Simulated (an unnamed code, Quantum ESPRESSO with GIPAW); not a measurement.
# Solid-state NMR of BeF2 by GIPAW

The task is to compute NMR shifts of BeF2 site by site and to simulate its spectra.

Method: DFT, PBEsol, plane-wave PAW (pslibrary 1.0.0 recipes), scalar-relativistic, GIPAW; a patched development version of the program, in Quantum ESPRESSO with GIPAW 8.0dev (patched build).

## Step 1: The structure

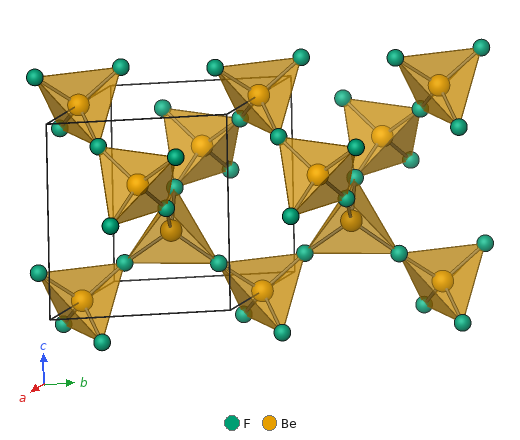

The starting structure, seen slightly off an axis (fluorine teal, beryllium orange). 1×2×1 cells are drawn. Some periodic images of atoms are drawn too.

The cell is an entry of the Crystallography Open Database; it need not be the form that is stable at ambient conditions.

This structure had its atoms relaxed beforehand (DFT, PBEsol, plane-wave PAW, default files (PAW set soft_2), scalar-relativistic, the unnamed code), starting from the database entry, since shieldings follow bond lengths closely.

## Step 2: The SCF step

GIPAW is a response on top of the ground state, so the wavefunctions come first. Their errors pass straight into the induced current, hence the tight threshold. No empty states are asked for: the response is solved without them. The mesh has a spacing of 0.50 Å⁻¹ at most. The PAW files were made with ld1.x from the pslibrary 1.0.0 recipes, with GIPAW reconstruction switched on (the recipe of F slightly mended, as the packaged one fails to give a sound file).

scf.in reads:

```
&control
  calculation = 'scf'
  prefix = 'x'
  outdir = './tmp/'
  pseudo_dir = './'
/
&system
  ibrav = 0
  nat = 9
  ntyp = 2
  ecutwfc = 55
  ecutrho = 330
  nbnd = 24
/
&electrons
  conv_thr = 1.0d-10
  mixing_beta = 0.7
  electron_maxstep = 100
/
ATOMIC_SPECIES
  F 18.998 F.pbesol-n-kjpaw_psl.1.0.0-gipaw.UPF
  Be 9.012 Be.pbesol-n-kjpaw_psl.1.0.0-gipaw.UPF
CELL_PARAMETERS angstrom
  4.90000000 0.00000000 0.00000000
  -2.45000000 4.24352448 0.00000000
  0.00000000 0.00000000 5.38000000
ATOMIC_POSITIONS crystal
  F 0.42049954 0.21024977 0.16666667
  F 0.21024977 0.78975023 0.83333333
  F 0.78975023 0.57950046 0.50000000
  F 0.57950046 0.78975023 0.16666667
  F 0.78975023 0.21024977 0.83333333
  F 0.21024977 0.42049954 0.50000000
  Be -0.00000000 0.50000000 0.66666667
  Be 0.50000000 0.50000000 0.33333333
  Be 0.50000000 0.00000000 0.00000000
K_POINTS automatic
  3 3 3 0 0 0
```

Started as:

```
mpirun -np 4 pw.x -nk 4 -in scf.in > scf.out
```

Output:

```text
using ibrav=0 with symmetry is DISCOURAGED, use correct ibrav instead

     bravais-lattice index     =            0
     lattice parameter (alat)  =       9.2597  a.u.
     unit-cell volume          =     754.9213 (a.u.)^3
     number of atoms/cell      =            9
     number of atomic types    =            2
     number of electrons       =        48.00
     number of Kohn-Sham states=           24
     kinetic-energy cutoff     =      55.0000  Ry
     charge density cutoff     =     330.0000  Ry
     scf convergence threshold =      1.0E-10
     mixing beta               =       0.7000
     number of iterations used =            8  plain     mixing
     Exchange-correlation= SLA-PW-PSX-PSC
                           (   1   4  10   8   0   0   0)
[...]
F                 7.00    18.99800     F ( 1.00)
     Be                2.00     9.01200     Be( 1.00)

     12 Sym. Ops. (no inversion) found ( 8 have fractional translation)
[...]
number of k points=     6
[...]
Dense  grid:    76319 G-vectors     FFT dimensions: (  54,  54,  60)

     Smooth grid:    41581 G-vectors     FFT dimensions: (  45,  45,  54)

     Check: negative core charge=   -0.000002

     Initial potential from superposition of free atoms

     starting charge      47.9995, renormalised to      48.0000
     Starting wfcs are   36 randomized atomic wfcs

     Self-consistent Calculation

     iteration #  1     ecut=    55.00 Ry     beta= 0.70
     Davidson diagonalization with overlap
     ethr =  1.00E-02,  avg # of iterations =  2.0

     total energy              =    -373.26138985 Ry
     estimated scf accuracy    <       0.80710347 Ry

     iteration #  2     ecut=    55.00 Ry     beta= 0.70
     Davidson diagonalization with overlap
     ethr =  1.68E-03,  avg # of iterations =  5.0

     total energy              =    -373.60333799 Ry
     estimated scf accuracy    <       0.51993858 Ry

     iteration #  3     ecut=    55.00 Ry     beta= 0.70
     Davidson diagonalization with overlap
     ethr =  1.08E-03,  avg # of iterations =  2.0

     total energy              =    -373.67292717 Ry
     estimated scf accuracy    <       0.02336635 Ry

[...]
total energy              =    -373.69978858 Ry
[...]
iteration # 13     ecut=    55.00 Ry     beta= 0.70
     Davidson diagonalization with overlap
     ethr =  2.33E-11,  avg # of iterations =  2.0

     total energy              =    -373.69978858 Ry
     estimated scf accuracy    <          3.7E-10 Ry

     iteration # 14     ecut=    55.00 Ry     beta= 0.70
     Davidson diagonalization with overlap
     ethr =  7.62E-13,  avg # of iterations =  6.2

     End of self-consistent calculation
     [one-electron energies left out]

!    total energy              =    -373.69978858 Ry
     total all-electron energy =     -1284.473175 Ry
     estimated scf accuracy    <          4.7E-12 Ry

     The total energy is the sum of the following terms:
     one-electron contribution =    -196.59017379 Ry
     hartree contribution      =     123.27216894 Ry
     xc contribution           =     -61.87930301 Ry
     ewald contribution        =    -162.16745060 Ry
     one-center paw contrib.   =     -76.33503012 Ry

     convergence has been achieved in  14 iterations
[...]
JOB DONE.
```

It took 12 s on 4 MPI ranks of Arm Neoverse V2, shared host; peak memory 0.43 GiB; 46 s of CPU time.

It converged in 14 cycles to an estimated accuracy of 5e-12 Ry, on 6 irreducible k-points.

## Step 3: GIPAW: job nmr

The job finds the current that a weak uniform field induces (applied as a long wave, q_gipaw) and the field that this current makes at each nucleus. On atoms with p or d valence electrons much of the paramagnetic part arises close to the nucleus, where the PAW partial waves rebuild the true states. pawproj makes the reconstruction use the PAW data sets' own projectors.

nmr.in reads:

```
&inputgipaw
  job = 'nmr'
  prefix = 'x'
  tmp_dir = './tmp/'
  restart_mode = 'from_scratch'
  verbosity = 'low'
  q_gipaw = 0.01
  spline_ps = .true.
  conv_threshold = 1.0d-14
  use_nmr_macroscopic_shape = .false.
  pawproj(1) = .true.
  pawproj(2) = .true.
/
```

Started as:

```
mpirun -np 4 gipaw.x -in nmr.in > nmr.out
```

Output:

```text
[banner, memory and clock lines left out]
[a note of our patched build left out]

     Parallelizing q-star over 1 images

     IMPORTANT: XC functional enforced from input :
     Exchange-correlation= PBESOL
                           (   1   4  10   8   0   0   0)
     Any further DFT definition will be discarded
     Please, verify this is what you really want

     Check: negative core charge=   -0.000002
[...]
WARNING: some symmetry operations do not permute x, y and z, so the susceptibility and the shape term are
     wrong: all shieldings move alike (in wurtzite BN nosym gave 13 and 6 ppm more at 3 and 6 points an axis).
     Run pw.x with nosym, and raise the mesh until the susceptibility stays

     alpha_pv=     41.8235 eV

     spline_ps is .false., expect some extrapolation errors

     q-space interpolation up to    66.00 Rydberg

     GIPAW job: nmr
     NMR macroscopic correction: no
[...]
Computing the magnetic susceptibility     isolve=0    ethr=  0.1000E-13
     Starting from scratch
     k-point #    1 of     6      pool #  1    cpu time:       0.4
[...]
End of magnetic susceptibility calculation

     f-sum rule (1st term):
           -39.9015          0.0000          0.0000
             0.0000        -39.9015         -0.0000
             0.0000          0.0000        -39.9022

     f-sum rule (2nd term):
            -2.2001          0.0000          0.0000
             0.0000         -2.2001          0.0000
             0.0000          0.0000         -2.1988

     f-sum rule (should be   -42.0854):
           -42.1016          0.0000          0.0000
             0.0000        -42.1016         -0.0000
             0.0000          0.0000        -42.1010

[... susceptibilities left out ...]
     Contributions to the NMR chemical shifts: -------------------------------

     Macroscopic shape contribution in ppm:                    0.00
             0.0000          0.0000          0.0000
             0.0000          0.0000          0.0000
             0.0000          0.0000          0.0000

     Core contribution in ppm:

     Atom  1  F   pos: (  0.315375  0.182082  0.182993)  core sigma:         305.83
     Atom  2  F   pos: ( -0.184625  0.683944  0.914966)  core sigma:         305.83
     Atom  3  F   pos: (  0.500000  0.501862  0.548980)  core sigma:         305.83
     Atom  4  F   pos: (  0.184625  0.683944  0.182993)  core sigma:         305.83
     Atom  5  F   pos: (  0.684625  0.182082  0.914966)  core sigma:         305.83
     Atom  6  F   pos: (  0.000000  0.364163  0.548980)  core sigma:         305.83
     Atom  7  Be  pos: ( -0.250000  0.433013  0.731973)  core sigma:         129.56
     Atom  8  Be  pos: (  0.250000  0.433013  0.365986)  core sigma:         129.56
     Atom  9  Be  pos: (  0.500000  0.000000  0.000000)  core sigma:         129.56

     Bare contribution in ppm:

     Atom  1  F   pos: (  0.315375  0.182082  0.182993)  bare sigma:         103.22
[...]
Atom  2  F   pos: ( -0.184625  0.683944  0.914966)  bare sigma:         103.22
[...]
Atom  3  F   pos: (  0.500000  0.501862  0.548980)  bare sigma:         103.22
[...]
Atom  4  F   pos: (  0.184625  0.683944  0.182993)  bare sigma:         103.22
[...]
Atom  5  F   pos: (  0.684625  0.182082  0.914966)  bare sigma:         103.22
[...]
Atom  6  F   pos: (  0.000000  0.364163  0.548980)  bare sigma:         103.22
[...]
Atom  7  Be  pos: ( -0.250000  0.433013  0.731973)  bare sigma:         -19.24
[...]
Atom  8  Be  pos: (  0.250000  0.433013  0.365986)  bare sigma:         -19.24
[...]
Atom  9  Be  pos: (  0.500000  0.000000  0.000000)  bare sigma:         -19.24
[...]
Diamagnetic contribution in ppm:

     Atom  1  F   pos: (  0.315375  0.182082  0.182993)  dia sigma:          43.85
[...]
Atom  2  F   pos: ( -0.184625  0.683944  0.914966)  dia sigma:          43.85
[...]
Atom  3  F   pos: (  0.500000  0.501862  0.548980)  dia sigma:          43.85
[...]
Atom  4  F   pos: (  0.184625  0.683944  0.182993)  dia sigma:          43.85
[...]
Atom  5  F   pos: (  0.684625  0.182082  0.914966)  dia sigma:          43.85
[...]
Atom  6  F   pos: (  0.000000  0.364163  0.548980)  dia sigma:          43.85
[...]
Atom  7  Be  pos: ( -0.250000  0.433013  0.731973)  dia sigma:           0.82
[...]
Atom  8  Be  pos: (  0.250000  0.433013  0.365986)  dia sigma:           0.82
[...]
Atom  9  Be  pos: (  0.500000  0.000000  0.000000)  dia sigma:           0.82
[...]
Paramagnetic contribution in ppm:

     Atom  1  F   pos: (  0.315375  0.182082  0.182993)  para sigma:         195.22
[...]
Atom  2  F   pos: ( -0.184625  0.683944  0.914966)  para sigma:         195.22
[...]
Atom  3  F   pos: (  0.500000  0.501862  0.548980)  para sigma:         195.22
[...]
Atom  4  F   pos: (  0.184625  0.683944  0.182993)  para sigma:         195.22
[...]
Atom  5  F   pos: (  0.684625  0.182082  0.914966)  para sigma:         195.22
[...]
Atom  6  F   pos: (  0.000000  0.364163  0.548980)  para sigma:         195.22
[...]
Atom  7  Be  pos: ( -0.250000  0.433013  0.731973)  para sigma:          -7.90
[...]
Atom  8  Be  pos: (  0.250000  0.433013  0.365986)  para sigma:          -7.90
[...]
Atom  9  Be  pos: (  0.500000  0.000000  0.000000)  para sigma:          -7.90
[...]
Paramagnetic US occ-occ contribution in ppm:

     Atom  1  F   pos: (  0.315375  0.182082  0.182993)  para_oo sigma:          -1.78
[...]
Atom  2  F   pos: ( -0.184625  0.683944  0.914966)  para_oo sigma:          -1.78
[...]
Atom  3  F   pos: (  0.500000  0.501862  0.548980)  para_oo sigma:          -1.78
[...]
Atom  4  F   pos: (  0.184625  0.683944  0.182993)  para_oo sigma:          -1.78
[...]
Atom  5  F   pos: (  0.684625  0.182082  0.914966)  para_oo sigma:          -1.78
[...]
Atom  6  F   pos: (  0.000000  0.364163  0.548980)  para_oo sigma:          -1.78
[...]
Atom  7  Be  pos: ( -0.250000  0.433013  0.731973)  para_oo sigma:          -0.11
[...]
Atom  8  Be  pos: (  0.250000  0.433013  0.365986)  para_oo sigma:          -0.11
[...]
Atom  9  Be  pos: (  0.500000  0.000000  0.000000)  para_oo sigma:          -0.11
[...]
Paramagnetic US L_R Q_R contribution in ppm:

     Atom  1  F   pos: (  0.315375  0.182082  0.182993)  para_lq sigma:        -290.85
[...]
Atom  2  F   pos: ( -0.184625  0.683944  0.914966)  para_lq sigma:        -290.85
[...]
Atom  3  F   pos: (  0.500000  0.501862  0.548980)  para_lq sigma:        -290.85
[...]
Atom  4  F   pos: (  0.184625  0.683944  0.182993)  para_lq sigma:        -290.85
[...]
Atom  5  F   pos: (  0.684625  0.182082  0.914966)  para_lq sigma:        -290.85
[...]
Atom  6  F   pos: (  0.000000  0.364163  0.548980)  para_lq sigma:        -290.85
[...]
Atom  7  Be  pos: ( -0.250000  0.433013  0.731973)  para_lq sigma:          -3.30
[...]
Atom  8  Be  pos: (  0.250000  0.433013  0.365986)  para_lq sigma:          -3.30
[...]
Atom  9  Be  pos: (  0.500000  0.000000  0.000000)  para_lq sigma:          -3.30
[...]
Total NMR chemical shifts in ppm: ---------------------------------------
     (adopting the Simpson convention for anisotropy and asymmetry)-----------

     Atom  1  F   pos: (  0.315375  0.182082  0.182993)  Total sigma:         355.48
           347.2849        -14.3649        -13.2784
           -14.3649        363.8721         22.9989
           -13.3796         23.1741        355.2789

     F       1    anisotropy:     54.31    eta:    0.0893
[...]
Atom  2  F   pos: ( -0.184625  0.683944  0.914966)  Total sigma:         355.48
[... its tensor is left out ...]
     Atom  3  F   pos: (  0.500000  0.501862  0.548980)  Total sigma:         355.48
[... its tensor is left out ...]
     Atom  4  F   pos: (  0.184625  0.683944  0.182993)  Total sigma:         355.48
[... its tensor is left out ...]
     Atom  5  F   pos: (  0.684625  0.182082  0.914966)  Total sigma:         355.48
[... its tensor is left out ...]
     Atom  6  F   pos: (  0.000000  0.364163  0.548980)  Total sigma:         355.48
[... its tensor is left out ...]
     Atom  7  Be  pos: ( -0.250000  0.433013  0.731973)  Total sigma:          99.83
           100.0780          0.6429          0.0000
             0.6429         99.3357         -0.0000
             0.0000         -0.0000        100.0778

     Be      7    anisotropy:     -1.30    eta:    0.4288
[...]
Atom  8  Be  pos: (  0.250000  0.433013  0.365986)  Total sigma:          99.83
[... its tensor is left out ...]
     Atom  9  Be  pos: (  0.500000  0.000000  0.000000)  Total sigma:          99.83
[... its tensor is left out ...]
```

Elapsed: 1.8 min, on 4 MPI ranks; peak memory 0.33 GiB.

The f-sum rule is met to 0.016 of 42.1 (0.04 %). Converged shieldings require that this miss be small, but a small miss does not prove them. gipaw.x warns that with these symmetry operations the susceptibility and the shape term are unreliable; the other terms are not touched.

From the symmetric part of each tensor, with principal values σ11 ≤ σ22 ≤ σ33: σ_iso is their mean, the span is σ33 − σ11 and the skew 3(σ_iso − σ22)/span. (gipaw.x prints an anisotropy in another convention.)

```csv
site,atom no.,atoms in cell,σ_iso (ppm),span (ppm),skew
F,1,6,355.5,55.9,0.88
Be,7,3,99.83,1.48,-0.50
```

The macroscopic shape term is switched off. For a spherical sample the valence susceptibility of this run would add about 6 ppm to every site, a rough estimate, since the susceptibility converges slowly and lacks part of the PAW terms, above all in hexagonal and trigonal cells. Differences within the crystal don't depend on it, but shieldings of different compounds can't be compared to better than a few ppm without it.

In this run the largest span is that of F (site symmetry 2), with principal values 335.8, 339.0 and 391.7 ppm.

(Continued in part 2 of 2.)

[Banner, clock, file and message-heading lines were taken out of the pw.x and gipaw.x logs.]

[Logs are printed without paths, hosts, clocks, repeated set-up lines and the standing remarks that a program may print on its own settings, such as how far it seeks lower states.]

[Hosts, paths, dates, database ids (printed as entryN), source tags and the programs' standing remarks are cut or masked in the printed files.]

[Where no reference line passes its bar on scatter, no shift is given, so a measured shift of this compound may stand uncompared.]
